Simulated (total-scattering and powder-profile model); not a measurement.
# Reading crystallite size from peak widths: EuP

EuP in the cubic space group Fm3̄m, a = 5.916 Å (computed by DFT). The lines were simulated for Cu Kα₁ and Kα₂ radiation with everything equal but the crystallites: large ones, ones of 50 nm and 30 nm, and ones with a microstrain of 0.4 %. The left panel shows the shape that the simulation gives one line, without its neighbours; the right one shows the widths of all lines. All widths are those of the Kα₁ line alone; the Kα₂ line beside it widens the peak that is measured.

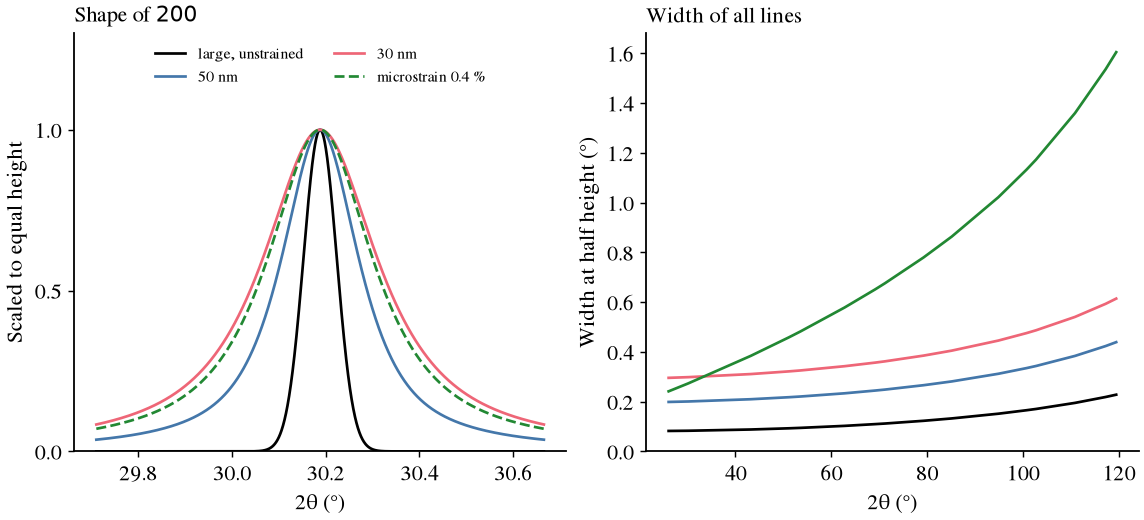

(200) at 30.2° is 0.083° wide for large, unstrained crystallites, which is the instrument's share, and 0.298° for crystallites of 30 nm. Scherrer's formula D = 0.9λ/(β cos θ), with the difference of 0.215° as β, gives 38 nm against the 30 nm put in; the two widths don't simply add, since the instrument's part is Gaussian and that of the size Lorentzian. Microstrain, a spread of the lattice constants, broadens lines by 4ε tan θ and so acts most at high angles (0.241° to 1.605° wide over this range at 0.4 %), while the size broadens them by 1/cos θ, nearly evenly at low angles. That difference tells the two apart. The structure is taken as given: this run doesn't tell whether it is the form that the compound takes at room conditions.
